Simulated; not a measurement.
# ZrGeSe: other elements on the same sites, part 2 of 3

The structure type of ZrGeSe is kept and its elements are changed: Se → As, Zr → Nb. Wanted are volume, gap and formation energy of each.

DFT PBEsol, scalar-relativistic, plane waves, PAW. The steps go on from the part before.

**4. A loose first relaxation (NbGeAs)**

input.yaml

```yaml
crystal:
  lattice:
    - [3.6082775618, 0.0, 0.0]
    - [0.0, 3.6082775618, 0.0]
    - [0.0, 0.0, 8.1059147655]
  atoms:
    - { symbol: Nb, position: [0.0, 0.5, 0.2630991715] }
    - { symbol: Nb, position: [0.5, 0.0, 0.7369008285] }
    - { symbol: Ge, position: [0.0, 0.0, 0.0] }
    - { symbol: Ge, position: [0.5, 0.5, 0.0] }
    - { symbol: As, position: [0.0, 0.5, 0.6199509372] }
    - { symbol: As, position: [0.5, 0.0, 0.3800490628] }
basis:
  ecutwfc: 420
kpoints:
  mp_grid: { grid: [6, 6, 4] }
hamiltonian:
  xc: pbesol
scf:
  occupations: { method: gaussian, width: 0.1 }
output:
  forces: true
  stress: true
  eigenvalues: true
relax:
  adjacent_minimum: "off"
  f_tol: 0.05
  max_steps: 60
  cell: { stress_tol: 0.5 }
```

Started as:

```console
$ dft run input.yaml --threads 1 --pin off --max-ram 2560MiB --backend cpu --events-out ev --progress --plain --runs-dir out
```

What it wrote:

```text
Warning: RAYON_NUM_THREADS=1 ignored (pool sized by the plan → 1); use --threads N
Engine: dft, x86_64-unknown-linux-gnu
Pseudopotentials: kind: paw
Pseudopotential: Nb, paw, valence charge 13, recommended cutoff 420 eV (normal), Nb.paw
Pseudopotential: Ge, paw, valence charge 14, recommended cutoff 420 eV (normal), Ge.paw
Pseudopotential: As, paw, valence charge 15, recommended cutoff 420 eV (normal), As.paw
Functional definition: PBEsol
  exchange = pbesol_x
  correlation = pbesol_c
Crystal: 6 atoms, lattice volume = 105.536 Å³
Basis set: ecut = 420 eV, 2051 PW (Γ), exchange–correlation on 50×50×120 points (8 copies of the dense FFT grid, shifted against one another)
Bands: 51, of which v1, the nominal top of the filled ones, is band 42 counted from 1 (41 counted from 0)
Symmetry: 16 space group operations
Space group: P4/nmm (ITA 129), of the structure as read, at distance tolerance 4.7e-5 Å
k-points: 30 of 144
Non-local potential: Nb, projectors of the file, l = 0: 3, l = 1: 2, l = 2: 2, l = 3: 1
Non-local potential: Ge, projectors of the file, l = 0: 2, l = 1: 2, l = 2: 3, l = 3: 1
Non-local potential: As, projectors of the file, l = 0: 2, l = 1: 2, l = 2: 3, l = 3: 1
PAW form: soft (Blöchl's): semilocal exchange-correlation on the pseudo side does not see the compensation charge
PAW frozen core: Nb, regenerated for the run's functional, and the local potential with it (the file was generated under x = pbe(κ = 0.804, μ = 0.2195149727645171), c = pbe(β = 0.06672455060314922))
PAW frozen core: Ge, regenerated for the run's functional, and the local potential with it (the file was generated under x = pbe(κ = 0.804, μ = 0.2195149727645171), c = pbe(β = 0.06672455060314922))
PAW frozen core: As, regenerated for the run's functional, and the local potential with it (the file was generated under x = pbe(κ = 0.804, μ = 0.2195149727645171), c = pbe(β = 0.06672455060314922))
PAW one-centre angular grid: Nb, 590 points (default); XC on 64 Gauss nodes
PAW one-centre angular grid: Ge, 590 points (default); XC on 64 Gauss nodes
PAW one-centre angular grid: As, 590 points (default); XC on 64 Gauss nodes
Initial density: superposition of atomic densities (neutral atoms: chi_scale 0, normalization atom), corrected by the library's trained network
Initial wavefunctions: pseudopotential atomic-orbital guess
Functional: x = pbesol(κ = 0.804, μ = 0.12345679012345678), c = pbesol(β = 0.046)
SCF iter   1: F=—  HF=-27126.932550 eV  |F-HF|=—  |Δ(HF+E_count)|=         —  Δρ=4.74e-3  dr2=1.26e-2  ethr=1.77e-3  ⟨swp⟩=6.1  Hψ=5883  notcnv=0
preconditioner: auto → Kerker (q_TF=auto, 2.626 Å⁻¹)  [metal: Δε(μ)=0.063 eV  Ē_g=15.554 eV  σ=0.100 eV  W_gap=0.31  n_scr=38 (ndim 8)  ℏωp=25.0 eV  f_vac=0.000  D(μ)=2.46/eV (n_scr^D=16)]
SCF iter   2: F=—  HF=-27126.931724 eV  |F-HF|=—  |Δ(HF+E_count)|=   8.26e-4  Δρ=2.71e-3  dr2=5.13e-3  ethr=1.50e-5  ⟨swp⟩=2.8  Hψ=3124  notcnv=0
SCF iter   3: F=—  HF=-27126.932243 eV  |F-HF|=—  |Δ(HF+E_count)|=   5.19e-4  Δρ=8.46e-4  dr2=7.21e-4  ethr=6.10e-6  ⟨swp⟩=2.0  Hψ=1664  notcnv=0
SCF iter   4: F=—  HF=-27126.932137 eV  |F-HF|=—  |Δ(HF+E_count)|=   1.06e-4  Δρ=2.17e-4  dr2=7.95e-5  ethr=8.58e-7  ⟨swp⟩=2.0  Hψ=2181  notcnv=0
SCF iter   5: F=—  HF=-27126.932121 eV  |F-HF|=—  |Δ(HF+E_count)|=   1.61e-5  Δρ=6.91e-5  dr2=5.57e-6  ethr=9.46e-8  ⟨swp⟩=2.0  Hψ=2182  notcnv=0
SCF iter   6: F=—  HF=-27126.932117 eV  |F-HF|=—  |Δ(HF+E_count)|=   3.70e-6  Δρ=2.96e-5  dr2=1.08e-6  ethr=6.63e-9  ⟨swp⟩=2.0  Hψ=2641  notcnv=0
SCF iter   7: F=-27126.932117 eV  HF=-27126.932117 eV  |F-HF|=5.38e-8  |Δ(HF+E_count)|=   2.17e-8  Δρ=6.14e-6  dr2=4.81e-8  ethr=1.19e-10  ⟨swp⟩=6.0  Hψ=6378  notcnv=0
SCF 1 converged in 7 iterations: F = -27126.932117 eV  dr2 = 4.81e-8
relax step   1: F+E_penalty+E_count = -27126.93211724 eV  Δ(F+E_penalty+E_count) = +0.000e0 eV  max|allowed force component| = 7.133e-1 eV/Å  Δτ_max = 0.0000 Å  P = -6.931 GPa  Ω = 105.536 Å³  (7 SCF iters, dr2 threshold 1.00e-7 eV, accepted)
Crystal: 6 atoms, lattice volume = 95.957 Å³
Basis set: ecut = 420 eV, 1861 PW (Γ), exchange–correlation on 50×50×120 points (8 copies of the dense FFT grid, shifted against one another)
Initial density: handed on by an earlier stage of this run
Initial wavefunctions: those handed on with the density
iter 1 solved again at ethr=8.60e-4 eV; its pass at ethr=3.10e-3 eV (dr2=7.22e-1 eV) is discarded
SCF iter   1: F=—  HF=-27127.079141 eV  |F-HF|=—  |Δ(HF+E_count)|=         —  Δρ=1.48e-2  dr2=7.26e-1  ethr=8.60e-4  ⟨swp⟩=1.0  Hψ=6826  notcnv=0
preconditioner: auto → Kerker (q_TF=auto, 2.668 Å⁻¹)  [metal: Δε(μ)=0.096 eV  Ē_g=16.190 eV  σ=0.100 eV  W_gap=0.45  n_scr=38 (ndim 8)  ℏωp=26.3 eV  f_vac=0.000  D(μ)=1.24/eV (n_scr^D=2)]
SCF iter   2: F=—  HF=-27127.018716 eV  |F-HF|=—  |Δ(HF+E_count)|=   6.04e-2  Δρ=9.00e-3  dr2=3.52e-1  ethr=8.60e-4  ⟨swp⟩=1.9  Hψ=1703  notcnv=0
preconditioner: auto → Resta (q_TF=auto, 2.668 Å⁻¹)  ε∞=3.6  [insulator: Δε(μ)=0.112 eV  Ē_g=16.186 eV  σ=0.100 eV  W_gap=0.54  n_scr=38 (ndim 8)  ℏωp=26.3 eV  f_vac=0.000  D(μ)=1.17/eV (n_scr^D=2)  ε∞_Penn≈3.6]
SCF iter   3: F=—  HF=-27126.964258 eV  |F-HF|=—  |Δ(HF+E_count)|=   5.45e-2  Δρ=1.79e-3  dr2=1.90e-3  ethr=4.19e-4  ⟨swp⟩=2.2  Hψ=2048  notcnv=0
SCF iter   4: F=—  HF=-27126.961732 eV  |F-HF|=—  |Δ(HF+E_count)|=   2.53e-3  Δρ=8.16e-4  dr2=3.96e-4  ethr=2.26e-6  ⟨swp⟩=2.0  Hψ=2961  notcnv=0  defer=1
SCF iter   5: F=—  HF=-27126.961557 eV  |F-HF|=—  |Δ(HF+E_count)|=   1.76e-4  Δρ=2.49e-4  dr2=5.24e-5  ethr=4.71e-7  ⟨swp⟩=2.0  Hψ=2635  notcnv=0  defer=1
SCF iter   6: F=—  HF=-27126.961551 eV  |F-HF|=—  |Δ(HF+E_count)|=   5.39e-6  Δρ=4.18e-5  dr2=1.66e-6  ethr=6.24e-8  ⟨swp⟩=2.0  Hψ=1812  notcnv=0  defer=1
SCF iter   7: F=-27126.961551 eV  HF=-27126.961551 eV  |F-HF|=4.92e-9  |Δ(HF+E_count)|=   9.82e-8  Δρ=5.96e-6  dr2=3.13e-8  ethr=7.14e-10  ⟨swp⟩=8.0  Hψ=6363  notcnv=0
SCF 2 converged in 7 iterations: F = -27126.961551 eV  dr2 = 3.13e-8
relax step   2: F+E_penalty+E_count = -27126.96155129 eV  Δ(F+E_penalty+E_count) = -2.943e-2 eV  max|allowed force component| = 1.044e0 eV/Å  Δτ_max = 0.1699 Å  P = +7.197 GPa  Ω = 95.957 Å³  energy of the carried Pulay correction = +1.749e-3 eV  (7 SCF iters, dr2 threshold 6.00e-7 eV, accepted)
Crystal: 6 atoms, lattice volume = 100.578 Å³
Basis set: ecut = 420 eV, 1959 PW (Γ), exchange–correlation on 50×50×120 points (8 copies of the dense FFT grid, shifted against one another)
iter 1 solved again at ethr=3.43e-4 eV; its pass at ethr=3.10e-3 eV (dr2=2.88e-1 eV) is discarded
SCF iter   1: F=—  HF=-27127.188981 eV  |F-HF|=—  |Δ(HF+E_count)|=         —  Δρ=8.82e-3  dr2=2.90e-1  ethr=3.43e-4  ⟨swp⟩=1.0  Hψ=7103  notcnv=0
preconditioner: auto → Resta (q_TF=auto, 2.648 Å⁻¹)  ε∞=3.6  [insulator: Δε(μ)=0.146 eV  Ē_g=15.805 eV  σ=0.100 eV  W_gap=0.70  n_scr=38 (ndim 8)  ℏωp=25.7 eV  f_vac=0.000  D(μ)=1.35/eV (n_scr^D=2)  ε∞_Penn≈3.6]
SCF iter   2: F=—  HF=-27127.150719 eV  |F-HF|=—  |Δ(HF+E_count)|=   3.83e-2  Δρ=4.19e-3  dr2=3.17e-2  ethr=3.43e-4  ⟨swp⟩=2.0  Hψ=1931  notcnv=0
preconditioner: auto → Kerker (q_TF=auto, 2.648 Å⁻¹)  [metal: Δε(μ)=0.071 eV  Ē_g=15.846 eV  σ=0.100 eV  W_gap=0.38  n_scr=38 (ndim 8)  ℏωp=25.7 eV  f_vac=0.000  D(μ)=1.74/eV (n_scr^D=8)]
SCF iter   3: F=—  HF=-27127.145307 eV  |F-HF|=—  |Δ(HF+E_count)|=   5.41e-3  Δρ=1.51e-3  dr2=3.22e-3  ethr=3.77e-5  ⟨swp⟩=1.9  Hψ=1783  notcnv=0
SCF iter   4: F=—  HF=-27127.144761 eV  |F-HF|=—  |Δ(HF+E_count)|=   5.46e-4  Δρ=4.06e-4  dr2=2.34e-4  ethr=3.83e-6  ⟨swp⟩=2.0  Hψ=2491  notcnv=0
SCF iter   5: F=—  HF=-27127.144542 eV  |F-HF|=—  |Δ(HF+E_count)|=   2.19e-4  Δρ=1.41e-4  dr2=2.29e-5  ethr=2.79e-7  ⟨swp⟩=2.0  Hψ=2692  notcnv=0
SCF iter   6: F=—  HF=-27127.144540 eV  |F-HF|=—  |Δ(HF+E_count)|=   1.51e-6  Δρ=4.16e-5  dr2=3.26e-6  ethr=2.73e-8  ⟨swp⟩=2.3  Hψ=2325  notcnv=0
SCF iter   7: F=-27127.144539 eV  HF=-27127.144540 eV  |F-HF|=6.88e-7  |Δ(HF+E_count)|=   7.34e-7  Δρ=1.84e-5  dr2=5.78e-7  ethr=7.14e-10  ⟨swp⟩=6.8  Hψ=6377  notcnv=0
SCF 3 converged in 7 iterations: F = -27127.144539 eV  dr2 = 5.78e-7
relax step   3: F+E_penalty+E_count = -27127.14453902 eV  Δ(F+E_penalty+E_count) = -1.830e-1 eV  max|allowed force component| = 1.773e-1 eV/Å  Δτ_max = 0.0937 Å  P = -0.990 GPa  Ω = 100.578 Å³  energy of the carried Pulay correction = +8.849e-4 eV  (7 SCF iters, dr2 threshold 6.00e-7 eV, accepted)
[... 11 lines left out ...]
relax step   4: F+E_penalty+E_count = -27127.15205637 eV  Δ(F+E_penalty+E_count) = -7.517e-3 eV  max|allowed force component| = 1.030e-1 eV/Å  Δτ_max = 0.0115 Å  P = +0.363 GPa  Ω = 99.711 Å³  energy of the carried Pulay correction = +1.044e-3 eV  (6 SCF iters, dr2 threshold 6.00e-7 eV, accepted)
[... 10 lines left out ...]
relax step   5: F+E_penalty+E_count = -27127.15331464 eV  Δ(F+E_penalty+E_count) = -1.258e-3 eV  max|allowed force component| = 4.060e-2 eV/Å  Δτ_max = 0.0080 Å  P = -0.111 GPa  Ω = 99.989 Å³  energy of the carried Pulay correction = +9.928e-4 eV  (6 SCF iters, dr2 threshold 6.00e-7 eV, accepted)
Basis set: ecut = 420 eV, 1959 PW (Γ), exchange–correlation on 48×48×108 points (8 copies of the dense FFT grid, shifted against one another)
Initial wavefunctions: pseudopotential atomic-orbital guess (no wavefunctions were taken with the density)
iter 1 solved again at ethr=1.07e-8 eV; its pass at ethr=3.10e-3 eV (dr2=8.97e-6 eV) is discarded
SCF iter   1: F=—  HF=-27127.152227 eV  |F-HF|=—  |Δ(HF+E_count)|=         —  Δρ=4.90e-5  dr2=5.48e-7  ethr=1.07e-8  ⟨swp⟩=3.1  Hψ=10082  notcnv=0
preconditioner: auto → Kerker (q_TF=auto, 2.650 Å⁻¹)  [metal: Δε(μ)=0.095 eV  Ē_g=15.876 eV  σ=0.100 eV  W_gap=0.49  n_scr=38 (ndim 8)  ℏωp=25.7 eV  f_vac=0.000  D(μ)=1.52/eV (n_scr^D=4)]
SCF iter   2: F=—  HF=-27127.152340 eV  |F-HF|=—  |Δ(HF+E_count)|=   1.13e-4  Δρ=3.17e-5  dr2=3.67e-7  ethr=6.53e-10  ⟨swp⟩=2.0  Hψ=2394  notcnv=0
SCF iter   3: F=—  HF=-27127.152340 eV  |F-HF|=—  |Δ(HF+E_count)|=   6.21e-8  Δρ=9.87e-6  dr2=5.01e-8  ethr=4.37e-10  ⟨swp⟩=2.9  Hψ=2286  notcnv=0
iter 4 did not close the SCF: its close was put off for the readings that it lacked (scf_convergence_deferred on its scf_iter line)
SCF iter   4: F=-27127.152340 eV  HF=-27127.152340 eV  |F-HF|=2.58e-9  |Δ(HF+E_count)|=   2.85e-8  Δρ=2.14e-6  dr2=5.58e-9  ethr=5.96e-11  ⟨swp⟩=2.0  Hψ=2306  notcnv=0
iter 5 did not close the SCF: its close was put off for the readings that it lacked (scf_convergence_deferred on its scf_iter line)
SCF iter   5: F=-27127.152340 eV  HF=-27127.152340 eV  |F-HF|=1.73e-9  |Δ(HF+E_count)|=  5.64e-10  Δρ=7.48e-7  dr2=1.39e-9  ethr=6.64e-12  ⟨swp⟩=2.0  Hψ=2212  notcnv=0
SCF iter   6: F=-27127.152340 eV  HF=-27127.152340 eV  |F-HF|=2.95e-10  |Δ(HF+E_count)|=  3.97e-10  Δρ=3.33e-7  dr2=3.84e-10  ethr=1.65e-12  ⟨swp⟩=2.0  Hψ=4394  notcnv=0
SCF 6 converged in 6 iterations: F = -27127.152340 eV  dr2 = 3.84e-10
relax step   6: F+E_penalty+E_count = -27127.15234035 eV  Δ(F+E_penalty+E_count) = +9.743e-4 eV  max|allowed force component| = 4.078e-2 eV/Å  Δτ_max = 0.0000 Å  P = -0.112 GPa  Ω = 99.989 Å³  stress off target by 1.40e-1 GPa  SCF on the basis re-selected at this cell (its energy is not comparable with the rows above)  (6 SCF iters)
basis re-selected at this cell: Δ(F+E_penalty+E_count) = +9.743e-4 eV, ΔP = -0.000 GPa vs the last step (what re-selecting the basis moved, of the pressure what is left beyond the Pulay correction that the steps carried, after the strain that the cell walked since its last selection, with what the two solves' SCF thresholds leave and, on support functions, any second-order correction that the steps lacked; it is no measure of the basis error at this ecutwfc). The dense FFT grid was sized anew with the basis: this SCF ran on 24×24×54 points, the steps before it on 25×25×60, so part of this shift can come from that change (see relax.cell in the input reference). This SCF's stress stands 1.40e-1 GPa from its target on what of the cell is left free (relax.cell.stress_tol is 5.00e-1 GPa) and its largest allowed force component is 4.08e-2 eV/Å (relax.f_tol is 5.00e-2 eV/Å): within both
SCF converged after 6 iterations
Free energy (F): -27127.152340 eV
Harris-Foulkes:  -27127.152340 eV  (|F-HF|=2.95e-10)
Internal energy: -27127.144763 eV  (E = F + TS)
E sigma→0 (E₀):  -27127.148552 eV
Entropy (-TS):   -0.007578 eV (-1.263 meV/atom)
Fermi energy:    15.853262 eV
--- Per-component energies (eV) ---
  E_band       = -622.250828
  E_kinetic    = 1225.321590
  E_local      = -8283.282636  (includes V_loc(G=0)·N_el)
  E_nonlocal   = -250.208608
  E_hartree    = 3895.988131
  E_xc         = -661.104236
  E_vxc        = -719.573664  (∫ρ·V_xc dr)
  E_paw        = -13582.627178  (= ΣΔE_a)
  E_vpaw       = -386.484059  (= ΣTr[D̂ρ^β])
  E_aug_tail   = 0.000540  (compensation charges beyond the density's cutoff)
  E_ewald      = -9475.378513
  E_core_change = 4.146148  (= ΣΔE_core)
  E_smearing   = -0.007578  (= −TS)
  E_closure    = 0.000000  (closes the sum)
  Σ components = -27127.152340   (vs F -27127.152340, Δ=0.00e0)
--- Forces (eV/Å), atoms counted from 1 ---
  atom   1  Nb     0.00000000     0.00000000     0.04078001
  atom   2  Nb     0.00000000     0.00000000    -0.04078001
  atom   3  Ge     0.00000000     0.00000000    -0.00000000
  atom   4  Ge     0.00000000     0.00000000     0.00000000
  atom   5  As     0.00000000     0.00000000     0.01303066
  atom   6  As     0.00000000     0.00000000    -0.01303066
  max |Σ_I F_I| component: 6.94e-18 eV/Å
--- Stress (GPa, compression-positive) ---
       -0.139864       0.000000       0.000000
        0.000000      -0.139864       0.000000
        0.000000       0.000000      -0.055473
  P = ⅓ Tr σ = -0.1117 GPa (-1.117 kbar)
--- Band table (eV; the first three rows and the last of 30) ---
  k-point 0: bands = ["-39.3306", "-39.3298", "-19.8907", "-19.8803", "-19.8723", "-19.8690", "-19.8690", "-19.8688", "-19.8687", "-19.8540", "-19.8540", "-19.8527", "-15.4892", "-15.4497", "-15.4330", "-15.4330", "-15.4301", "-15.4301", "-9.3293", "-9.1856", "-9.0453", "-9.0007", "-9.0007", "-8.8785", "-8.8661", "-8.8661", "-8.8135", "-8.7431", "1.8869", "3.3303", "5.0849", "10.9279", "11.1522", "11.7150", "12.2732", "12.2732", "13.1544", "13.6181", "13.6181", "15.4331", "15.4413", "15.4413", "15.9142", "16.4245", "16.4777", "16.5963", "17.8611", "17.8611", "19.8207", "19.9114", "19.9114"]
  k-point 1: bands = ["-39.3305", "-39.3299", "-19.8907", "-19.8803", "-19.8723", "-19.8690", "-19.8690", "-19.8687", "-19.8687", "-19.8540", "-19.8540", "-19.8527", "-15.4846", "-15.4544", "-15.4337", "-15.4337", "-15.4294", "-15.4294", "-9.3293", "-9.1856", "-9.0453", "-9.0007", "-9.0007", "-8.8785", "-8.8661", "-8.8661", "-8.8135", "-8.7431", "2.0336", "2.9988", "5.3496", "10.1239", "11.7474", "12.1853", "12.3615", "12.3615", "13.0536", "13.3592", "13.3592", "15.6555", "15.7169", "15.8188", "15.8188", "16.1082", "16.4915", "16.5817", "17.6876", "17.6876", "19.2458", "19.7693", "19.7693"]
  k-point 2: bands = ["-39.3303", "-39.3301", "-19.8907", "-19.8803", "-19.8723", "-19.8690", "-19.8690", "-19.8688", "-19.8687", "-19.8540", "-19.8540", "-19.8527", "-15.4775", "-15.4615", "-15.4342", "-15.4342", "-15.4289", "-15.4289", "-9.3293", "-9.1857", "-9.0453", "-9.0007", "-9.0007", "-8.8785", "-8.8661", "-8.8661", "-8.8135", "-8.7431", "2.4273", "2.4605", "5.5818", "9.7502", "11.7833", "12.4943", "12.4943", "12.9553", "12.9871", "13.0938", "13.0938", "14.7960", "16.0548", "16.2553", "16.2553", "16.3139", "16.5127", "16.5596", "17.4067", "17.4067", "18.6493", "19.6473", "19.6473"]
  k-point 29: bands = ["-39.3150", "-39.3150", "-19.8868", "-19.8868", "-19.8734", "-19.8734", "-19.8657", "-19.8657", "-19.8558", "-19.8558", "-19.8545", "-19.8545", "-15.5484", "-15.5484", "-15.5467", "-15.5467", "-15.4344", "-15.4344", "-9.1665", "-9.1665", "-9.0181", "-9.0181", "-9.0011", "-9.0011", "-8.8535", "-8.8535", "-8.8069", "-8.8069", "5.1099", "5.1099", "7.2961", "7.2961", "9.1177", "9.1177", "10.0380", "10.0380", "13.1453", "13.1453", "13.2465", "13.2465", "13.5451", "13.5451", "17.0801", "17.0801", "17.8236", "17.8236", "18.9161", "18.9161", "19.3381", "19.3381", "20.8902"]
--- Relaxed structure (5 steps of the walk, 5 accepted, 1 SCFs on fresh bases) ---
  F+E_penalty+E_count = -27127.15234035 eV   max|allowed force component| = 4.078e-2 eV/Å   (the final SCF, on the basis selected at the relaxed cell)
  cell:  # Å, volume = 99.9893 Å³
    - [3.557009233979759, 5.928063575335944e-34, 0.0]
    - [5.928063575335944e-34, 3.557009233979759, 0.0]
    - [0.0, 0.0, 7.902849588666703]
  atoms:
    - { symbol: Nb, position: [-6.532917616440338e-36, 0.5, 0.2609912568373738] }
    - { symbol: Nb, position: [0.5, 4.864938650540528e-37, 0.7390087431626263] }
    - { symbol: Ge, position: [1.3899824715830527e-37, -3.474956178957625e-37, -1.4255737940282461e-34] }
    - { symbol: Ge, position: [0.5, 0.5, -2.8511475880564922e-34] }
    - { symbol: As, position: [6.810914110756942e-36, 0.5, 0.6081488961755839] }
    - { symbol: As, position: [0.5, 1.3204833480038988e-36, 0.39185110382441624] }
```

Wall time 37 s (1 thread of Intel Xeon 6975P-C (Granite Rapids), shared host); peak memory 0.54 GiB.

Relaxation path:

| step | E - E(step 1) (eV/cell) | largest force component (eV/Å) | pressure (GPa) | volume (Å³) |
| --- | --- | --- | --- | --- |
| 1 | 0.0000 | 0.7133 | -6.93 | 105.54 |
| 2 | -0.0294 | 1.0445 | 7.20 | 95.96 |
| 3 | -0.2124 | 0.1773 | -0.99 | 100.58 |
| 4 | -0.2199 | 0.1030 | 0.36 | 99.71 |
| 5 | -0.2212 | 0.0406 | -0.11 | 99.99 |
| 6 | -0.2202 | 0.0408 | -0.11 | 99.99 |

Step 1 is the start. Step 6 repeats the geometry before it on a plane-wave basis chosen anew for that cell, so its energy need not be comparable with the rows above.

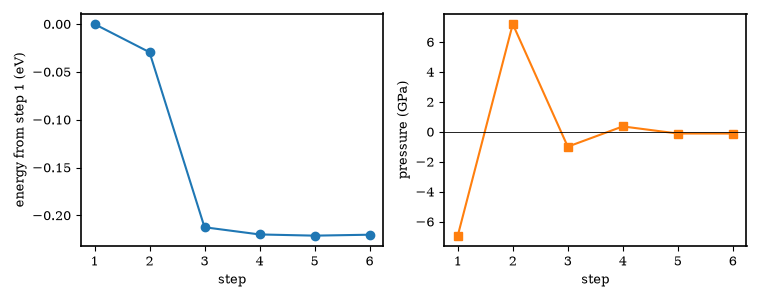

Energy and pressure along the relaxation.

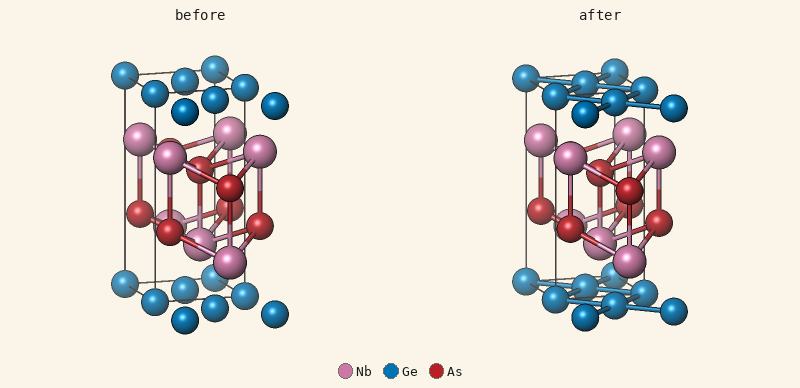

The structure before (left) and after (right) the relaxation, drawn at the same scale.

|  | before | after | change |
| --- | --- | --- | --- |
| a (Å) | 3.608 | 3.557 | -1.4 % |
| b (Å) | 3.608 | 3.557 | -1.4 % |
| c (Å) | 8.106 | 7.903 | -2.5 % |
| volume (Å³/atom) | 17.59 | 16.66 | -5.3 % |
| shortest distance (Å) | 2.551 | 2.515 | -1.4 % |
| space group (0.01 Å) | P4/nmm | P4/nmm | same |

Forces and stress were held to the start's 16 operations: a distortion of lower symmetry was not tested.

(Part 2 of 3 ends here.)
